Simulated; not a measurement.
# Electron–phonon scattering in Re (P6_3/mmc), part 2 of 3

How good a conductor is Re (P6_3/mmc) when only phonons scatter, and how much computing does the answer need?

DFT PBE, scalar-relativistic, plane waves, PAW; PAW set soft_1.

So far. Step 3 (Relaxation): The largest force is now zero by symmetry and the largest stress component 0.019 GPa. Step 4 (Tight relaxation): The largest force is now zero by symmetry and the largest stress component 0.0075 GPa, small enough for phonons. The relaxed cell has a = 2.773, c = 4.489 Å (conventional setting).

## (5) Resistivity: q 3×3×2, k 9×9×6, scattering 18×18×8

Phonons, couplings and the Boltzmann equation in one run.

Contents of input.yaml:

```yaml
crystal:
  lattice:
    - [2.7729740383, 0.0, 0.0]
    - [-1.3864870191, 2.4014659613, 0.0]
    - [0.0, 0.0, 4.4891235064]
  atoms:
    - { symbol: Re, position: [0.3333333333, 0.6666666667, 0.25] }
    - { symbol: Re, position: [0.6666666667, 0.3333333333, 0.75] }
kpoints:
  mp_grid: { grid: [9, 9, 6] }
hamiltonian:
  xc: pbe
  pseudopotentials: { kind: paw, paw: { folder: soft_1 } }
scf:
  occupations: { method: methfessel_paxton, width: 0.2 }
output:
  eigenvalues: true
phonons:
  method: dfpt
  qmesh: [3, 3, 2]
  temperatures: { t_max: 1000, t_step: 50 }
  qpath:
    path:
      - [[0.0, 0.0, 0.0], [0.5, 0.0, 0.0], [0.33333333, 0.33333333, 0.0], [0.0, 0.0, 0.0], [0.0, 0.0, 0.5], [0.5, 0.0, 0.5], [0.33333333, 0.33333333, 0.5], [0.0, 0.0, 0.5]]
      - [[0.5, 0.0, 0.5], [0.5, 0.0, 0.0]]
    npoints: 6
  electrical_resistivity:
    mesh: [18, 18, 8]
    temperatures: [20.0, 50.0, 80.0, 100.0, 150.0, 200.0, 273.0, 300.0, 400.0, 500.0, 600.0, 800.0]
  superconductivity: { mesh: [18, 18, 8] }
```

On the command line:

```bash
$ dft run input.yaml --threads 16 --pin off --max-ram 92160MiB --backend cuda --events-out ev --progress --plain --runs-dir out --max-vram 78GiB
```

Numbers of over 12 decimals in the logs are rounded to 6 here.

What it wrote:

```text
[...]
Crystal: 2 atoms, lattice volume = 29.894 Å³
Basis set: ecut = 420 eV, 579 PW (Γ), exchange–correlation on 40×40×64 points (8 copies of the dense FFT grid, shifted against one another)
Bands: 19, of which v1, the nominal top of the filled ones, is band 15 counted from 1 (14 counted from 0)
Symmetry: 24 space group operations
k-points: 48 of 486
[...]
SCF iter   1: F=—  HF=-21738.979173 eV  |F-HF|=—  |Δ(HF+E_count)|=         —  Δρ=6.08e-2  dr2=1.05e0  ethr=3.10e-3  ⟨swp⟩=4.2  Hψ=3560  notcnv=0
[...]
SCF iter   2: F=—  HF=-21738.718953 eV  |F-HF|=—  |Δ(HF+E_count)|=   2.60e-1  S|Δr|=    0.00e0  Δρ=3.58e-2  dr2=3.48e-1  ethr=3.10e-3  ⟨swp⟩=2.0  Hψ=1458  notcnv=0
[...]
SCF iter   8: F=-21738.598208 eV  HF=-21738.598208 eV  |F-HF|=3.64e-12  |Δ(HF+E_count)|=  6.18e-11  S|Δr|=    0.00e0  Δρ=1.32e-7  dr2=2.74e-12  ethr=1.00e-12  ⟨swp⟩=4.0  Hψ=4110  notcnv=0
SCF 1 converged in 8 iterations: F = -21738.598208 eV  dr2 = 2.74e-12
[...]
NSCF: frozen V_eff on 48 k-points, pencils in batches of 32, up to order 76
[...]
NSCF: frozen V_eff on 48 k-points
[...]
DFPT response loops at q = (0, 0, 0) (fractional): preconditioner auto → Kerker (q_TF=auto, 2.730 Å⁻¹) (partly filled bands, converged f_vac=0.000); β = 1.00, the filter's whole step (`scf.mixing.beta` (0.50) is not read by the response loops under this deck's `scf.mixing.preconditioner`; to damp them name `kerker` or `kerker_dos`, under which they read `scf.mixing.beta`, and type it under 1.00, their step now; both keys bind the ground state too); Anderson in place of MSR1; while a model of the screening serves, it and β = 1 on shorter waves in the place of filter and β
[...]
SCF iter   1: F=—  HF=-21738.979173 eV  |F-HF|=—  |Δ(HF+E_count)|=         —  Δρ=6.08e-2  dr2=1.05e0  ethr=3.10e-3  ⟨swp⟩=4.2  Hψ=3560  notcnv=0
[...]
SCF iter   5: F=—  HF=-21738.598045 eV  |F-HF|=—  |Δ(HF+E_count)|=   4.85e-6  S|Δr|=    0.00e0  Δρ=3.22e-5  dr2=2.21e-7  ethr=4.12e-8  ⟨swp⟩=2.0  Hψ=1269  notcnv=0
[...]
SCF 2 converged in 8 iterations: F = -21738.598208 eV  dr2 = 2.75e-12
[...]
SCF converged after 8 iterations
[...]
Hall coefficient in a weak field at 50 K (a third of the trace): 2.136e-10 m³/C (as a tensor it moves by 12.6 % between the two finest meshes); by each state's relaxation time: 2.224e-10 m³/C; by a constant relaxation time: 1.394e-10 m³/C
  mean free path at 80 K (of a tensor a third of its trace): 31.6 nm by what each carries, 25.6 by the Fermi surface alone
[...]
the resistivity times a path that all electrons share, by the Fermi surface of the deck's mesh alone (a third of the trace): 6.225e-16 Ω·m²
  not converged in the mesh (λ; λ_tr; the resistivity at 20 K by 52.61 %; the resistivity at 50 K by 28.17 %; the resistivity at 80 K by 25.17 %; the resistivity at 100 K by 24.80 %; the resistivity at 150 K by 24.82 %; the resistivity at 200 K by 24.62 %; the resistivity at 273 K by 24.23 %; the resistivity at 300 K by 24.05 %; the resistivity at 400 K by 22.94 %; the resistivity at 500 K by 21.77 %; the resistivity [...]
  vibrations of 18 cells: unjudged by the run; compare a larger repeat
  the changes of the potential over all sites missed a rigid shift's by 0.00 % (the site terms' by 0.00 %)
  at the force constants' own smearing the fine mesh and the k-points of their solves give squared frequencies that differ by 83.9 % of the larger at the most, at (0.3333, 0.3333, -0.5)
--- Superconductivity: potentials and phonons of a 3×3×2 supercell ---
           mesh         λ    ħω_log (meV)  μ* declared at (meV)
        18×18×8    0.7372          14.258               15.798
          9×9×4    0.8733          13.481               15.334
  λ by the species' shares of the modes' patterns: Re 0.7372
  with the Fermi level up to 25.4 meV (the hardest mode) off, states and modes as they are: density of states 0.7523 to 0.7711 /eV of one spin and cell, λ 0.7358 to 0.7440
  transition temperature on the deck's mesh (K), isotropic and anisotropic, restricted to the Fermi surface (FSR) and over the full bandwidth (FBW), and the last with the density of states resolved in a narrower window:
        μ*   McMillan   Allen–Dynes      iso. FSR      iso. FBW    aniso. FSR    aniso. FBW  narrow window
      0.08      7.503         7.816         7.520         7.532         7.941         7.951          7.954
      0.10      6.500         6.747         6.373         6.380         6.821         6.827          6.830
      0.12      5.549         5.742         5.316         5.321         5.789         5.793          5.795
      0.13      5.094         5.264         4.823         4.827         5.308         5.311          5.313
      0.14      4.655         4.804         4.355         4.359         4.850         4.853          4.854
      0.16      3.827         3.941         3.494         3.499         4.006         4.009          4.009
      0.20      2.395         2.457         2.086         2.092         2.609         2.614          2.612
  isotope coefficients −∂ln Tc/∂ln M under μ* = 0.13, the force constants as they are, of the isotropic transitions restricted to the Fermi surface and over the full bandwidth: Re 0.416 and 0.417
  gaps at the Fermi level over the full bandwidth under μ* = 0.1, 1.707 K: 0.344 to 1.508 meV
[...]
not converged in the mesh (λ, the transition temperature): between neighbouring meshes, the two finest first, λ moves by 18.46 % and the anisotropic transition temperature over the full bandwidth at μ* = 0.13 by 43.73 %; converged means that the two finest part by at most 2.00 % and 5.00 %
  vibrations of 18 cells: unjudged by the run; compare a larger repeat
[...]
```

It took 40 s on 1 × NVIDIA GB200 with 16 threads of Arm Neoverse V2, shared host; peak memory 2.5 GiB; 7 min of CPU time.

Numbers from this step:

```yaml
zero_point_energy: 0.05029 eV/cell
share_of_imaginary_modes_in_the_plain_interpolation_between_solved_wavevectors: 0
highest_frequency_solved_or_plainly_interpolated: 206.7 cm⁻¹
debye_temperature_second_moment: 260 K
resistivity_at_300_k: 14.57 μΩ cm, mean of the axes
coupling_constant_lambda: 0.7372
density_of_states_at_the_fermi_level: 0.7616 states/eV a spin and cell
log_mean_phonon_energy_omega_log: 14.26 meV
transport_coupling_constant_lambda_tr: 0.6683, 0.6683, 0.7763 (xx, yy, zz)
drude_plasma_energy: 6.922, 6.922, 8.716 eV (xx, yy, zz)
resistivity_times_mean_free_path: 7.069, 7.069, 4.538 × 10⁻¹⁶ Ω m² (xx, yy, zz)
second_moment_phonon_energy_omega: 15.80 meV
coupling_lambda_by_branch: 0.165, 0.164, 0.114, 0.126, 0.0854, 0.083 (branches by rank of frequency)
```

Phonon-limited, linearised Boltzmann equation on a 18x18x8 mesh. Resistivity against temperature; values in μΩ cm:

| temperature (K) | along x | along z |
| --- | --- | --- |
| 20 | 0.022 | 0.0153 |
| 50 | 0.854 | 0.628 |
| 80 | 2.65 | 1.93 |
| 100 | 3.97 | 2.86 |
| 150 | 7.18 | 5.11 |
| 200 | 10.2 | 7.25 |
| 273 | 14.6 | 10.3 |
| 300 | 16.1 | 11.4 |
| 400 | 22 | 15.6 |
| 500 | 27.9 | 19.8 |
| 600 | 33.8 | 24.0 |
| 800 | 45.8 | 32.6 |

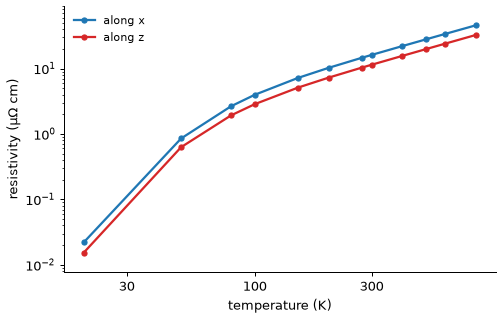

Resistivity against temperature.

The run reports squared frequencies that differ by up to 84 % between the solve mesh and the fine mesh. By its own test the run is not converged in the mesh. λ = 0.737 and 14.6 μΩ cm at 300 K. The run's own test puts 24 % between its two finest meshes on the component of the resistivity at 300 K that moves most, so it is not converged. By the run's own test λ moves by 18 % between its two finest scattering meshes.

## (6) Electron–phonon run: q 3×3×2, k 12×12×6, scattering 18×18×12

The next rung changes the k mesh of the density and its response; the scattering mesh, which samples the Fermi surface.

Changes to input.yaml since step 5:

```diff
@@ -9,3 +9,3 @@
 kpoints:
-  mp_grid: { grid: [9, 9, 6] }
+  mp_grid: { grid: [12, 12, 6] }
 hamiltonian:
@@ -27,4 +27,4 @@
   electrical_resistivity:
-    mesh: [18, 18, 8]
+    mesh: [18, 18, 12]
     temperatures: [20.0, 50.0, 80.0, 100.0, 150.0, 200.0, 273.0, 300.0, 400.0, 500.0, 600.0, 800.0]
-  superconductivity: { mesh: [18, 18, 8] }
+  superconductivity: { mesh: [18, 18, 12] }
```

What it wrote:

```text
[...]
Crystal: 2 atoms, lattice volume = 29.894 Å³
Basis set: ecut = 420 eV, 579 PW (Γ), exchange–correlation on 40×40×64 points (8 copies of the dense FFT grid, shifted against one another)
Bands: 19, of which v1, the nominal top of the filled ones, is band 15 counted from 1 (14 counted from 0)
Symmetry: 24 space group operations
k-points: 76 of 864
[...]
0.12      5.273         5.448         5.046         5.045         5.461         5.459          5.462
      0.13      4.822         4.976         4.561         4.560         4.983         4.982          4.984
      0.14      4.388         4.522         4.101         4.101         4.529         4.529          4.530
      0.16      3.572         3.673         3.259         3.261         3.696         3.697          3.697
      0.20      2.179         2.232         1.898         1.903         2.332         2.337          2.334
[...]
vibrations of 18 cells: unjudged by the run; compare a larger repeat
[...]
[key lines of the parts left out:]
SCF converged after 8 iterations
```

Wall time 46 s (1 × NVIDIA GB200 with 16 threads); peak memory 3 GiB; 8.3 min of CPU time.

Numbers from this step:

* zero-point energy: 0.05026 eV/cell
* highest frequency, solved or plainly interpolated: 205 cm⁻¹
* resistivity at 300 K: 14.34 μΩ cm, mean of the axes
* coupling constant λ: 0.7182
* density of states at the Fermi level: 0.7551 states/eV a spin and cell
* log mean phonon energy ħω_log: 14.49 meV
* transport coupling constant λ_tr: 0.656, 0.656, 0.7509 (xx, yy, zz)
* Drude plasma energy: 6.968, 6.968, 8.498 eV (xx, yy, zz)
* resistivity times mean free path: 6.916, 6.916, 4.719 × 10⁻¹⁶ Ω m² (xx, yy, zz)
* second-moment phonon energy ħω₂: 15.92 meV
* coupling λ by branch: 0.158, 0.158, 0.114, 0.117, 0.0884, 0.0824 (branches by rank of frequency)

The run reports squared frequencies that differ by up to 76 % between the solve mesh and the fine mesh. By its own test the run is not converged in the mesh. λ = 0.718 and 14.3 μΩ cm at 300 K, against 0.737 and 14.6 in the run with q 3×3×2, k 9×9×6, scattering 18×18×8 (-2.6 % and -1.6 %). The run's own test puts 8 % between its two finest meshes on the component of the resistivity at 300 K that moves most, more than that change. By the run's own test λ moves by 9 % between its two finest scattering meshes.

## (7) Resistivity: q 6×6×3, k 18×18×9, scattering 24×24×12

The next rung changes the q mesh, which sets the reach of the force constants and couplings; the k mesh of the density and its response; the scattering mesh, which samples the Fermi surface.

input.yaml, the sections that differ from step 6:

```yaml
kpoints:
  mp_grid: { grid: [18, 18, 9] }
phonons:
  method: dfpt
  qmesh: [6, 6, 3]
  temperatures: { t_max: 1000, t_step: 50 }
  qpath:
    path:
      - [[0.0, 0.0, 0.0], [0.5, 0.0, 0.0], [0.33333333, 0.33333333, 0.0], [0.0, 0.0, 0.0], [0.0, 0.0, 0.5], [0.5, 0.0, 0.5], [0.33333333, 0.33333333, 0.5], [0.0, 0.0, 0.5]]
      - [[0.5, 0.0, 0.5], [0.5, 0.0, 0.0]]
    npoints: 6
  electrical_resistivity:
    mesh: [24, 24, 12]
    temperatures: [20.0, 50.0, 80.0, 100.0, 150.0, 200.0, 273.0, 300.0, 400.0, 500.0, 600.0, 800.0]
  superconductivity: { mesh: [24, 24, 12] }
# crystal, hamiltonian, scf, output: as in step 6
```

What it wrote:

```text
[...]
Crystal: 2 atoms, lattice volume = 29.894 Å³
Basis set: ecut = 420 eV, 579 PW (Γ), exchange–correlation on 40×40×64 points (8 copies of the dense FFT grid, shifted against one another)
Bands: 19, of which v1, the nominal top of the filled ones, is band 15 counted from 1 (14 counted from 0)
Symmetry: 24 space group operations
k-points: 185 of 2916
[...]
0.12      5.247         5.421         5.014         5.008         5.540         5.522          5.527
      0.13      4.798         4.951         4.531         4.526         5.069         5.053          5.057
      0.14      4.366         4.500         4.073         4.070         4.622         4.608          4.611
      0.16      3.555         3.656         3.237         3.236         3.803         3.792          3.793
      0.20      2.169         2.222         1.884         1.888         2.458         2.454          2.453
[...]
vibrations of 108 cells: unjudged by the run; compare a larger repeat
[...]
[key lines of the parts left out:]
SCF converged after 8 iterations
```

Run time: 1.8 min. Hardware: 1 × NVIDIA GB200 with 16 threads; peak memory 6.5 GiB.

Numbers from this step:

| Item | Value |
| --- | --- |
| zero-point energy | 0.05062 eV/cell |
| highest frequency, solved or plainly interpolated | 201.6 cm⁻¹ |
| Debye temperature (second moment) | 261 K |
| resistivity at 300 K | 14.22 μΩ cm, mean of the axes |
| coupling constant λ | 0.7183 |
| density of states at the Fermi level | 0.7534 states/eV a spin and cell |
| log mean phonon energy ħω_log | 14.41 meV |
| transport coupling constant λ_tr | 0.65, 0.65, 0.7488 (xx, yy, zz) |
| Drude plasma energy | 6.901, 6.901, 8.592 eV (xx, yy, zz) |
| resistivity times mean free path | 7.067, 7.067, 4.626 × 10⁻¹⁶ Ω m² (xx, yy, zz) |
| second-moment phonon energy ħω₂ | 15.89 meV |
| coupling λ by branch | 0.16, 0.158, 0.114, 0.122, 0.0874, 0.0767 (branches by rank of frequency) |

By its own test the run is not converged in the mesh. λ = 0.718 and 14.2 μΩ cm at 300 K, against 0.718 and 14.3 in the run with q 3×3×2, k 12×12×6, scattering 18×18×12 (+0.0 % and -0.8 %).

(Part 2 of 3 ends here.)

[Logs are printed without paths, hosts, clocks, repeated set-up lines and the standing remarks that a program may print on its own settings, such as how far it seeks lower states.]

[Hosts, paths, dates, database ids (printed as entryN), source tags and the programs' standing remarks are cut or masked in the printed files.]
